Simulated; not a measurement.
# V_O(1) in ZrO₂: formation energy and charge states

An O vacancy (V_O(1)) in ZrO₂ (Pca2₁), in a supercell of 144 atoms. The total energies were computed with PBE0. The number in brackets tells inequivalent sites apart, in the order of the run's input. Formation energies are given with chemical potentials of the pure elements. For O this is the O-rich limit, where the defect costs the most; under Zr-rich conditions every energy is 5.39 eV lower. The solid line is the lowest formation energy, dotted lines continue each charge state, and the slope is the charge.

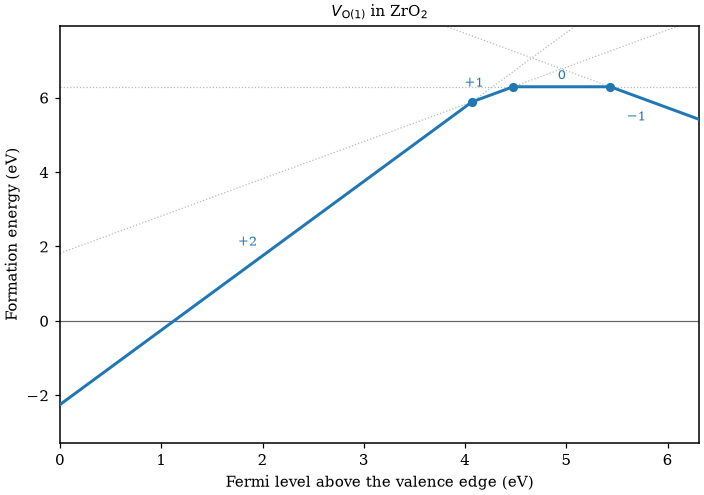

As the Fermi level rises through the gap, the lowest state goes +2 → +1 → 0 → −1. The transition levels are ε(+2/+1) = 4.07 eV, ε(+1/0) = 4.47 eV and ε(0/−1) = 5.43 eV, counted from the valence edge. The formation energy is negative below about 1.1 eV; the crystal would take up the defect until the Fermi level leaves that range.

| charge state | formation energy at the valence edge (eV) | at the conduction edge (eV) |
| --- | --- | --- |
| +2 | −2.25 | 10.38 |
| +1 | 1.82 | 8.13 |
| 0 | 6.29 | 6.29 |
| −1 | 11.73 | 5.41 |

Charge states from +2 to −1 were run. The corrections for finite cell size reach 0.17 eV. The gap is 6.31 eV in PBE0. The host's structure is taken as given; whether ZrO₂ has it at room conditions isn't tested.

Wall times in the study that this comes from, which may hold more runs than are used here, on shared hosts:

| run | level | formula | atoms | charge | k-mesh | cutoff | hardware | wall time |
| --- | --- | --- | --- | --- | --- | --- | --- | --- |
| relaxation of atoms, from a saved state | PBE0, spin-polarised | Zr48O95 | 143 | -1 | 1×1×1 | 420 eV | 1 × NVIDIA GB200 with 32 threads of Arm Neoverse V2 | 1.7 min |
| relaxation of atoms, from a saved state | PBE0 | Zr48O95 | 143 | 0 | 1×1×1 | 420 eV | 1 × NVIDIA GB200 with 32 threads of Arm Neoverse V2 | 47 s |
| relaxation of atoms, from a saved state | PBE0, spin-polarised | Zr48O95 | 143 | +1 | 1×1×1 | 420 eV | 1 × NVIDIA GB200 with 32 threads of Arm Neoverse V2 | 45 s |
| relaxation of atoms, from a saved state | PBE0 | Zr48O95 | 143 | +2 | 1×1×1 | 420 eV | 1 × NVIDIA GB200 with 32 threads of Arm Neoverse V2 | 40 s |
| relaxation of atoms | PBE0 | ZrO2 | 24 | 0 | 2×1×3 | 420 eV | 1 × NVIDIA GB200 with 32 threads of Arm Neoverse V2 | 8.6 s |
| SCF and fields at the nuclei, from a saved state | PBE0, spin-polarised | Zr48O95 | 143 | -1 | 1×1×1 | 420 eV | 1 × NVIDIA GB200 with 32 threads of Arm Neoverse V2 | 24 s |
| SCF, from a saved state | PBE0 | Zr48O95 | 143 | 0 | 1×1×1 | 420 eV | 1 × NVIDIA GB200 with 32 threads of Arm Neoverse V2 | 10 s |
| SCF and fields at the nuclei, from a saved state | PBE0, spin-polarised | Zr48O95 | 143 | +1 | 1×1×1 | 420 eV | 1 × NVIDIA GB200 with 32 threads of Arm Neoverse V2 | 24 s |
| SCF, from a saved state | PBE0 | Zr48O95 | 143 | +2 | 1×1×1 | 420 eV | 1 × NVIDIA GB200 with 32 threads of Arm Neoverse V2 | 10 s |
| SCF and bands | PBE0 | ZrO2 | 24 | 0 | 2×1×3 | 420 eV | 1 × NVIDIA GB200 with 32 threads of Arm Neoverse V2 | 5.6 min |
| place-levels (post-processing) | PBE0 | Zr48O95 | 143 | 0 | – | – | 32 threads of Arm Neoverse V2 | 0.39 s |

Each time is that of one step. Some steps read the files of earlier runs, which need not all be listed here.
